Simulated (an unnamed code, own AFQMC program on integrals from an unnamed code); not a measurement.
**SiN+ (singlet): quantum Monte Carlo beside coupled cluster, cc-pVTZ**

How near does AFQMC come to the top of the ladder for SiN+ (singlet)?

The runs use the unnamed code, Gaussian basis, and an in-house AFQMC program on its integrals; all values are calculated; cc-pVTZ, frozen cores.

The runs, in order: PBE (unrestricted); CCSD(T) on RHF; CCSDT(Q) on RHF; r2SCAN (unrestricted); PBE0 (unrestricted); B3LYP (unrestricted); wB97M-V (unrestricted); B2PLYP (unrestricted); Phaseless AFQMC, CISD trial on RHF; Phaseless AFQMC, single-determinant trial on RHF; UHF; CCSD(T) on UHF; CCSDT(Q) on UHF; Phaseless AFQMC, single-determinant trial on UHF.

3 further runs of the same task are left out: 3 that didn't finish.

**1. The geometry**

The geometry is a PBE0/def2-TZVP stationary point (not a proven minimum) of the parent state, kept for this charge and spin.

2 atoms, charge 1, spin multiplicity 1.

Atoms are counted from 1 here; the program's logs count them from 0.

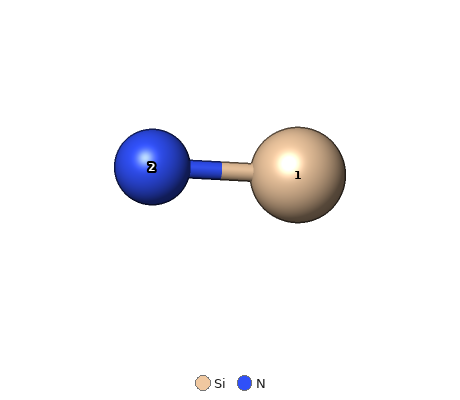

The structure; silicon light orange, nitrogen blue; atoms are numbered from 1 in the order of the file.

Geometry (Å):

```xyz
2
charge 1, multiplicity 1
Si    0.0000    0.0000    0.0000
N     0.0000    0.0000    1.5638
```

**2. PBE (unrestricted)**

The input, in.yaml:

```yaml
crystal:
  periodic: [false, false, false]
  atoms:
    - {symbol: Si, position_ang: [0.000000, 0.000000, 0.000000]}
    - {symbol: N, position_ang: [0.000000, 0.000000, 1.563809]}
basis:
  gaussian: {orbitals: cc-pVTZ}
total_charge: 1
magnetization: {spin_polarized: true, initial_magnetization: 0}
hamiltonian: {xc: {name: PBE}}
output: {orbitals: {seedname: orbitals}}
```

Command:

```sh
$ dft run in.yaml --threads 1 --pin off --events-out ev --progress --plain --max-ram 5632MiB --backend cpu
```

What it wrote:

```text
Functional definition: PBE
  name "PBE"
  cite "Perdew, Burke & Ernzerhof, Phys. Rev. Lett. 77, 3865 (1996) doi:10.1103/PhysRevLett.77.3865"
  parent pbe
  parameter kappa = 0.804
  parameter beta = 0.06672455060314922
  exchange = pbe_x(kappa = kappa, mu = beta*pi^2/3)
  correlation = pbe_c(beta = beta)
450 factors; their error is unknown
mean field evaluation 1: about -9295.0259 eV, gradient 1.0e2 eV
mean field evaluation 2: about -9101.5714 eV, gradient 1.3e2 eV
mean field evaluation 4: about -9341.2746 eV, gradient 3.4e1 eV
mean field evaluation 8: about -9345.0949 eV, gradient 1.2e1 eV
mean field evaluation 16: about -9347.6962 eV, gradient 3.8e-4 eV
mean field evaluation 32: about -9348.3700 eV, gradient 6.2e-6 eV
mean field evaluation 64: about -9347.4811 eV, gradient 7.9e-4 eV
mean field evaluation 96: about -9348.3557 eV, gradient 1.3e-5 eV
mean field evaluation 128: about -9347.9310 eV, gradient 1.6e0 eV
mean field evaluation 160: about -9348.0053 eV, gradient 6.1e0 eV
mean field -9348.36999280 eV, -343.5462606825 hartree, gradient 6.2e-6 eV, S^2 0.941363; 19 other end points of the search recorded, 0 dependent functions left out
reference -9348.37001832 eV, -343.5462616205 hartree; 10, 10 occupied and 54, 54 virtual orbitals, 450 factors
Total energy: -9348.37001832 eV, -343.5462616205 hartree
```

Run time: 6.5 s. Hardware: 1 thread of AMD EPYC 7R13 (Zen 3), shared host; peak memory 1.6 GiB.

From the report: ⟨S²⟩ of the determinant 0.941 (pure singlet: 0.00). The determinant is far from a pure spin state, so its energy mixes those of several spin states (harmless only where they are near-degenerate, as at dissociation).

**3. CCSD(T) on RHF**

The input, in.yaml:

```yaml
crystal:
  periodic: [false, false, false]
  atoms:
    - {symbol: Si, position_ang: [0.000000, 0.000000, 0.000000]}
    - {symbol: N, position_ang: [0.000000, 0.000000, 1.563809]}
basis:
  gaussian: {orbitals: cc-pVTZ}
total_charge: 1
magnetization: {spin_polarized: false}
correlation: {method: ccsd_t, electrons: outside_noble_gas, hamiltonian_folder: ham}
```

Command:

```sh
$ dft run in.yaml --threads 1 --pin off --events-out ev --progress --plain --max-ram 16896MiB --backend cuda --devices 0, --max-vram 18GiB
```

What it wrote (excerpt; [...] marks lines left out):

```text
Functional definition: HF
  name "HF"
  cite "Fock, Z. Phys. 61, 126 (1930) doi:10.1007/BF01340294"
  parent pbe
[...]
389 factors; integrals over basis functions are off by at most 1.8e-3 eV
[...]
mean field -9330.61574612 eV, -342.8938041515 hartree, gradient 8.4e-7 eV, S^2 0.000000; 10 other end points of the search recorded, 0 dependent functions left out; unrestricted orbitals would lower it
determinant -9330.61574612 eV, -342.8938041515 hartree, with singles and doubles -9337.34560805 eV, -343.1411220157 hartree
determinant -9329.79874592 eV, -342.8637799477 hartree, with singles and doubles -9338.23712347 eV, -343.1738846029 hartree
[...]
unrestricted determinant -9332.42987048 eV, -342.9604719920 hartree, S^2 1.1517
6 core orbitals not correlated: weight in the atoms' cores, before any rotation towards them, 1.000 or more for the frozen orbitals, at most 0.000 for the correlated occupied ones
reference -9329.79874592 eV, -342.8637799477 hartree; 4, 4 occupied and 54, 54 virtual orbitals, 389 factors
second order -7.41290431 eV of doubles, -0.00000000 eV of singles
cycle   1  -8.29874493 eV  change   -4.4e-1 eV  update   4.0e-2
[...]
cycle  13  -8.35936193 eV  change   -1.6e-6 eV  update   4.6e-6
perturbative correction -0.74707958 eV, -0.0274546681 hartree
Total energy: -9338.90518743 eV, -343.1984355007 hartree
```

Wall time 9.5 s (1 × NVIDIA H100 80GB HBM3 with 1 thread of AMD EPYC 7R13 (Zen 3), shared host); peak host memory 1.6 GiB.

From the report: correlation -9.1064 eV; T1 0.100; largest double amplitude 0.20.

This run also writes the integrals to the folder ham.

**4. CCSDT(Q) on RHF**

in.yaml, as its differences from that of step 3:

```diff
@@ -9,2 +9,2 @@
 magnetization: {spin_polarized: false}
-correlation: {method: ccsd_t, electrons: outside_noble_gas, hamiltonian_folder: ham}
+correlation: {method: ccsdt_q, electrons: outside_noble_gas}
```

Same command.

What it wrote (excerpt; [...] marks lines left out):

```text
Functional definition: HF
  name "HF"
  cite "Fock, Z. Phys. 61, 126 (1930) doi:10.1007/BF01340294"
  parent pbe
[...]
749 factors; integrals over basis functions are off by at most 1.8e-7 eV
[...]
mean field -9330.61576737 eV, -342.8938049324 hartree, gradient 1.4e-6 eV, S^2 0.000000; 10 other end points of the search recorded, 0 dependent functions left out; unrestricted orbitals would lower it
determinant -9330.61576737 eV, -342.8938049324 hartree, with singles and doubles -9337.34564972 eV, -343.1411235470 hartree
determinant -9329.79876717 eV, -342.8637807289 hartree, with singles and doubles -9338.23716139 eV, -343.1738859967 hartree
[...]
unrestricted determinant -9332.42989314 eV, -342.9604728246 hartree, S^2 1.1517
6 core orbitals not correlated: weight in the atoms' cores, before any rotation towards them, 1.000 or more for the frozen orbitals, at most 0.000 for the correlated occupied ones
reference -9329.79876717 eV, -342.8637807289 hartree; 4, 4 occupied and 54, 54 virtual orbitals, 749 factors
second order -7.41292563 eV of doubles, -0.00000000 eV of singles
cycle   1  -7.26432819 eV  change    1.5e-1 eV  update   2.0e-1
[...]
cycle  22  -9.06023900 eV  change    5.4e-7 eV  update   4.2e-7
perturbative correction -0.15051205 eV, -0.0055312157 hartree
Total energy: -9339.00951822 eV, -343.2022695865 hartree
```

It took 17 s on 1 × NVIDIA H100 80GB HBM3 with 1 thread of AMD EPYC 7R13 (Zen 3), shared host; peak host memory 1.6 GiB.

From the report: correlation -9.2108 eV; T1 0.104; largest double amplitude 0.26.

**5. r2SCAN (unrestricted)**

in.yaml, as its differences from that of step 4:

```diff
@@ -8,3 +8,3 @@
 total_charge: 1
-magnetization: {spin_polarized: false}
-correlation: {method: ccsdt_q, electrons: outside_noble_gas}
+magnetization: {spin_polarized: true, initial_magnetization: 0}
+hamiltonian: {xc: {name: r2SCAN}}
```

Command:

```sh
$ dft run in.yaml --threads 1 --pin off --events-out ev --progress --plain --max-ram 5632MiB --backend cpu
```

What it wrote (excerpt; [...] marks lines left out):

```text
Functional definition: r2SCAN
  name "r2SCAN"
  cite "Furness, Kaplan, Ning, Perdew & Sun, J. Phys. Chem. Lett. 11, 8208 (2020) doi:10.1021/acs.jpclett.0c02405"
  cite "Furness, Kaplan, Ning, Perdew & Sun, J. Phys. Chem. Lett. 11, 9248 (2020) doi:10.1021/acs.jpclett.0c03077"
  parent r2scan
[...]
450 factors; their error is unknown
[...]
mean field -9352.47247421 eV, -343.6970240935 hartree, gradient 1.8e-6 eV, S^2 1.018303; 16 other end points of the search recorded, 0 dependent functions left out
reference -9352.47248309 eV, -343.6970244202 hartree; 10, 10 occupied and 54, 54 virtual orbitals, 450 factors
Total energy: -9352.47248309 eV, -343.6970244202 hartree
```

Wall time 22 s (1 thread of AMD EPYC 7R13 (Zen 3), shared host); peak memory 1.6 GiB.

From the report: ⟨S²⟩ of the determinant 1.018 (pure singlet: 0.00). The determinant is far from a pure spin state, so its energy mixes those of several spin states (harmless only where they are near-degenerate, as at dissociation).

**6. PBE0 (unrestricted)**

in.yaml, as its differences from that of step 5:

```diff
@@ -9,2 +9,3 @@
 magnetization: {spin_polarized: true, initial_magnetization: 0}
-hamiltonian: {xc: {name: r2SCAN}}
+hamiltonian: {xc: {name: PBE0}}
+output: {orbitals: {seedname: orbitals}}
```

The command is unchanged.

What it wrote (excerpt; [...] marks lines left out):

```text
Functional definition: PBE0
  name "PBE0"
  cite "Adamo & Barone, J. Chem. Phys. 110, 6158 (1999) doi:10.1063/1.478522"
  cite "Perdew, Burke & Ernzerhof, Phys. Rev. Lett. 77, 3865 (1996) doi:10.1103/PhysRevLett.77.3865"
  parent pbe
[...]
462 factors; their error is unknown
[...]
mean field -9348.86465327 eV, -343.5644391195 hartree, gradient 6.1e-6 eV, S^2 1.015258; 9 other end points of the search recorded, 0 dependent functions left out
reference -9348.86467205 eV, -343.5644398097 hartree; 10, 10 occupied and 54, 54 virtual orbitals, 462 factors
Total energy: -9348.86467205 eV, -343.5644398097 hartree
```

Wall time 6.5 s (1 thread of AMD EPYC 7R13 (Zen 3), shared host); peak memory 1.6 GiB.

From the report: ⟨S²⟩ of the determinant 1.015 (pure singlet: 0.00). The determinant is far from a pure spin state, so its energy mixes those of several spin states (harmless only where they are near-degenerate, as at dissociation).

**7. B3LYP (unrestricted)**

in.yaml, as its differences from that of step 6:

```diff
@@ -9,3 +9,2 @@
 magnetization: {spin_polarized: true, initial_magnetization: 0}
-hamiltonian: {xc: {name: PBE0}}
-output: {orbitals: {seedname: orbitals}}
+hamiltonian: {xc: {name: B3LYP}}
```

Same command.

What it wrote (excerpt; [...] marks lines left out):

```text
Functional definition: B3LYP
  name "B3LYP"
  cite "Stephens, Devlin, Chabalowski & Frisch, J. Phys. Chem. 98, 11623 (1994) doi:10.1021/j100096a001"
  cite "Becke, Phys. Rev. A 38, 3098 (1988) doi:10.1103/PhysRevA.38.3098"
  cite "Lee, Yang & Parr, Phys. Rev. B 37, 785 (1988) doi:10.1103/PhysRevB.37.785"
  cite "Vosko, Wilk & Nusair, Can. J. Phys. 58, 1200 (1980) doi:10.1139/p80-159"
[...]
459 factors; their error is unknown
[...]
mean field -9354.54199758 eV, -343.7730776747 hartree, gradient 4.6e-6 eV, S^2 1.010879; 8 other end points of the search recorded, 0 dependent functions left out
reference -9354.54215613 eV, -343.7730835015 hartree; 10, 10 occupied and 54, 54 virtual orbitals, 459 factors
Total energy: -9354.54215613 eV, -343.7730835015 hartree
```

Run time: 7 s. Hardware: 1 thread of AMD EPYC 7R13 (Zen 3), shared host; peak memory 1.6 GiB.

From the report: ⟨S²⟩ of the determinant 1.011 (pure singlet: 0.00). The determinant is far from a pure spin state, so its energy mixes those of several spin states (harmless only where they are near-degenerate, as at dissociation).

**8. wB97M-V (unrestricted)**

in.yaml, as its differences from that of step 7:

```diff
@@ -9,2 +9,3 @@
 magnetization: {spin_polarized: true, initial_magnetization: 0}
-hamiltonian: {xc: {name: B3LYP}}
+hamiltonian: {xc: {name: wB97M-V}}
+output: {orbitals: {seedname: orbitals}}
```

The command is unchanged.

What it wrote (excerpt; [...] marks lines left out):

```text
Functional definition: wB97M-V
  name "wB97M-V"
  cite "Mardirossian & Head-Gordon, J. Chem. Phys. 144, 214110 (2016) doi:10.1063/1.4952647"
  cite "Becke, J. Chem. Phys. 107, 8554 (1997) doi:10.1063/1.475007"
  cite "Vydrov & Van Voorhis, J. Chem. Phys. 133, 244103 (2010) doi:10.1063/1.3521275"
  # Of w^i u^j: cxij and so on, Table III.
[...]
  gx(w, u) = 1 - cx + cx01*u + cx10*w
  gss(w, u) = css00 + css04*u^4 + css10*w + css20*w^2 + css43*w^4*u^3
  gos(w, u) = cos00 + cos10*w + (cos20 + cos21*u)*w^2 + (cos60 + cos61*u)*w^6
[...]
      + integral(e_c_pw_mod_opposite_spin*gos(b97_w_opposite, b97_u_opposite)) + vv10(b, c)
459 factors; their error is unknown
79 factors; integrals over basis functions are off by at most 1.3e-4 eV
[...]
mean field -9353.12743410 eV, -343.7210934256 hartree, gradient 3.3e-6 eV, S^2 1.008563; 9 other end points of the search recorded, 0 dependent functions left out
reference -9353.12746289 eV, -343.7210944838 hartree; 10, 10 occupied and 54, 54 virtual orbitals, 459 factors
Total energy: -9353.12746289 eV, -343.7210944838 hartree
```

Wall time 22 s (1 thread of AMD EPYC 7R13 (Zen 3), shared host); peak memory 1.6 GiB.

From the report: ⟨S²⟩ of the determinant 1.009 (pure singlet: 0.00). The determinant is far from a pure spin state, so its energy mixes those of several spin states (harmless only where they are near-degenerate, as at dissociation).

**9. B2PLYP (unrestricted)**

in.yaml, as its differences from that of step 8:

```diff
@@ -9,3 +9,3 @@
 magnetization: {spin_polarized: true, initial_magnetization: 0}
-hamiltonian: {xc: {name: wB97M-V}}
-output: {orbitals: {seedname: orbitals}}
+hamiltonian: {xc: {name: B2PLYP}}
+correlation: {electrons: outside_noble_gas}
```

Launched as before.

What it wrote (excerpt; [...] marks lines left out):

```text
Functional definition: B2PLYP
  name "B2PLYP"
  cite "Grimme, J. Chem. Phys. 124, 034108 (2006) doi:10.1063/1.2148954"
  cite "Becke, Phys. Rev. A 38, 3098 (1988) doi:10.1103/PhysRevA.38.3098"
  cite "Lee, Yang & Parr, Phys. Rev. B 37, 785 (1988) doi:10.1103/PhysRevB.37.785"
[...]
389 factors; integrals over basis functions are off by at most 1.8e-3 eV
[...]
mean field -9347.74535120 eV, -343.5233055273 hartree, gradient 6.1e-8 eV, S^2 1.079780; 11 other end points of the search recorded, 0 dependent functions left out
6 core orbitals not correlated: weight in the atoms' cores, before any rotation towards them, 1.000 or more for the frozen orbitals, at most 0.000 for the correlated occupied ones
reference -9347.74545380 eV, -343.5233092976 hartree; 4, 4 occupied and 54, 54 virtual orbitals, 389 factors
second order -7.02150027 eV of doubles, -0.00000000 eV of singles
Total energy: -9349.64125887 eV, -343.5929788490 hartree
```

Run time: 8 s. Hardware: 1 thread of AMD EPYC 7R13 (Zen 3), shared host; peak memory 1.6 GiB.

From the report: ⟨S²⟩ of the determinant 1.080 (pure singlet: 0.00). The determinant is far from a pure spin state, so its energy mixes those of several spin states (harmless only where they are near-degenerate, as at dissociation).

**10. Phaseless AFQMC, CISD trial on RHF**

It reads the integrals that the CCSD(T) run on this determinant wrote.

Command:

```sh
$ afqmc ham --method phaseless --trial cisd --walkers 4000 --populations 20 --least-time 60 --time-step 0.005 --steps-per-block 50 --equilibration-blocks 28 --max-blocks 4000 --target-error 0.00017 --factor-cut 1e-05 --seed 8662 --release-times 0.24,0.51,0.99,1.62,2.4 --release-step 0.03 --release-every 3 --taylor-order 6
```

What it wrote:

```text
orbitals 58  electrons 4 4  factors 380 of 389
reference energy -342.86377995 Eh
CCSD correlation -0.30720096 Eh in 14 cycles, weight of the determinant in the CISD state 0.6954
energy of the start -343.170954 Eh
 block  time / (1/Eh)  mean weight  energy / Eh
     1     0.250  0.9997  -343.169475
     2     0.500  0.9998  -343.173522
     3     0.750  1.0000  -343.177843
     4     1.000  0.9998  -343.181335
     5     1.250  0.9999  -343.183699
     6     1.500  1.0003  -343.186012
     7     1.750  1.0002  -343.189128
     8     2.000  0.9996  -343.188760
     9     2.250  1.0001  -343.189740
    10     2.500  1.0003  -343.188501
    13     3.250  1.0002  -343.194434
    17     4.250  0.9998  -343.193610
    21     5.250  1.0004  -343.194801
    25     6.250  1.0001  -343.193094
    29     7.250  0.9998  -343.194343
    33     8.250  1.0001  -343.187919
    37     9.250  1.0001  -343.195034
    41    10.250  0.9994  -343.196166
    45    11.250  0.9995  -343.193310
    49    12.250  0.9999  -343.193710
    53    13.250  1.0000  -343.192319
    57    14.250  0.9993  -343.197458
    61    15.250  1.0002  -343.195754
    65    16.250  0.9998  -343.193250
    69    17.250  1.0004  -343.193601
    73    18.250  0.9999  -343.191581
    77    19.250  1.0002  -343.194345
    81    20.250  0.9999  -343.194268
    85    21.250  1.0002  -343.197496
    89    22.250  1.0000  -343.195508
    93    23.250  1.0001  -343.194145
    97    24.250  0.9998  -343.191760
   101    25.250  0.9999  -343.192081
   105    26.250  1.0003  -343.191338
   109    27.250  1.0001  -343.193388
   113    28.250  1.0002  -343.194056
   117    29.250  0.9999  -343.195272
   121    30.250  1.0001  -343.193088
   125    31.250  1.0000  -343.193694
   129    32.250  1.0003  -343.193677
   133    33.250  1.0000  -343.193008
   137    34.250  1.0000  -343.194000
   141    35.250  0.9998  -343.196023
   145    36.250  1.0003  -343.192131
   149    37.250  0.9999  -343.190028
   153    38.250  1.0004  -343.194828
   157    39.250  0.9998  -343.192378
   161    40.250  1.0000  -343.194839
   165    41.250  1.0002  -343.192269
   169    42.250  1.0002  -343.195334
   173    43.250  1.0000  -343.193033
   177    44.250  1.0002  -343.191753
   181    45.250  0.9999  -343.191252
   185    46.250  1.0001  -343.194520
   189    47.250  1.0005  -343.195853
   193    48.250  1.0005  -343.195008
   197    49.250  0.9999  -343.191382
error from the spread of 20 populations
released: time / (1/Eh)  energy / Eh  error  mean overlap
  0.24  -343.194963  0.000322  0.9982
  0.51  -343.196011  0.000263  0.9963
  0.99  -343.197020  0.000270  0.9955
  1.62  -343.197394  0.000309  0.9934
  2.40  -343.198617  0.000431  0.9924
energy -343.193404 +/- 0.000288 Eh
```

Energy -9338.7683 ± 0.0078 eV. Caveats: constraint bias not in the error; error above the target.

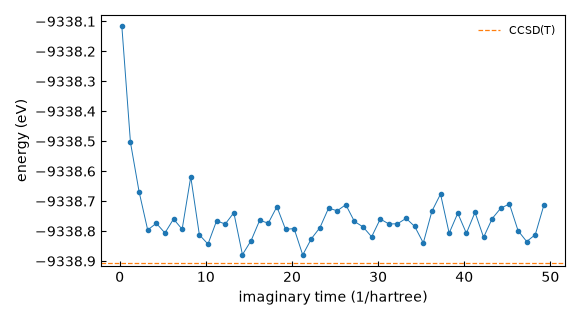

Block energies along the walk.

**11. Phaseless AFQMC, single-determinant trial on RHF**

It reads the integrals that the CCSD(T) run on this determinant wrote.

Command:

```sh
$ afqmc ham --method phaseless --trial hf --walkers 4000 --populations 20 --least-time 40 --time-step 0.005 --steps-per-block 20 --equilibration-blocks 112 --max-blocks 4000 --target-error 0.0008500000000000001 --factor-cut 1e-05 --seed 7973 --taylor-order 6
```

What it wrote:

```text
orbitals 58  electrons 4 4  factors 380 of 389
reference energy -342.86377995 Eh
CCSD correlation -0.30720096 Eh in 14 cycles, weight of the determinant in the CISD state 0.6954
energy of the start -342.863780 Eh
 block  time / (1/Eh)  mean weight  energy / Eh
     1     0.100  1.0015  -342.935100
     2     0.200  1.0021  -342.982409
     3     0.300  1.0018  -343.012528
     4     0.400  1.0018  -343.041380
     5     0.500  1.0013  -343.057956
     6     0.600  1.0015  -343.074229
     7     0.700  1.0011  -343.088358
     8     0.800  1.0010  -343.099190
     9     0.900  1.0004  -343.107023
    10     1.000  1.0003  -343.113910
    17     1.700  1.0001  -343.147175
    25     2.500  0.9999  -343.150072
    33     3.300  1.0004  -343.159627
    41     4.100  0.9997  -343.172127
    49     4.900  0.9997  -343.171408
    57     5.700  1.0006  -343.177839
    65     6.500  0.9999  -343.183465
    73     7.300  1.0000  -343.193463
    81     8.100  1.0003  -343.171368
    89     8.900  1.0000  -343.167051
    97     9.700  1.0002  -343.182466
   105    10.500  1.0001  -343.183969
   113    11.300  0.9998  -343.190758
   121    12.100  1.0006  -343.190533
   129    12.900  1.0003  -343.195838
   137    13.700  0.9997  -343.175609
   145    14.500  0.9997  -343.183636
   153    15.300  1.0000  -343.175810
   161    16.100  1.0000  -343.185932
   169    16.900  1.0000  -343.183561
   177    17.700  0.9999  -343.182246
   185    18.500  1.0004  -343.192440
   193    19.300  0.9996  -343.179569
   201    20.100  1.0006  -343.190944
   209    20.900  1.0003  -343.187943
   217    21.700  1.0001  -343.178460
   225    22.500  0.9999  -343.180223
   233    23.300  0.9999  -343.184618
   241    24.100  0.9999  -343.173824
   249    24.900  0.9999  -343.186386
   257    25.700  1.0003  -343.186470
   265    26.500  0.9997  -343.184733
   273    27.300  1.0004  -343.195246
   281    28.100  1.0002  -343.173013
   289    28.900  1.0005  -343.181039
   297    29.700  0.9998  -343.179167
   305    30.500  0.9996  -343.182510
   313    31.300  0.9998  -343.181827
   321    32.100  0.9999  -343.175827
   329    32.900  0.9999  -343.184891
   337    33.700  0.9998  -343.179611
   345    34.500  0.9997  -343.185614
error from the spread of 20 populations
energy -343.183670 +/- 0.001090 Eh
```

Energy -9338.5034 ± 0.0297 eV. Caveats: constraint bias not in the error.

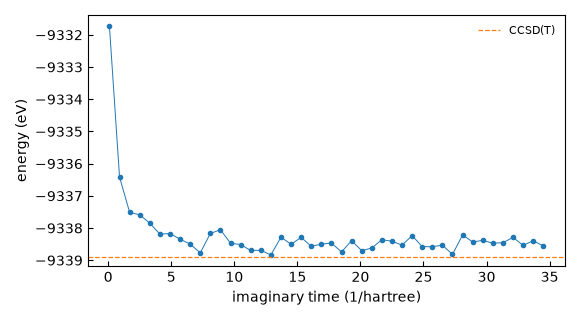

Block energies along the walk.

(Continued in part 2 of 2.)
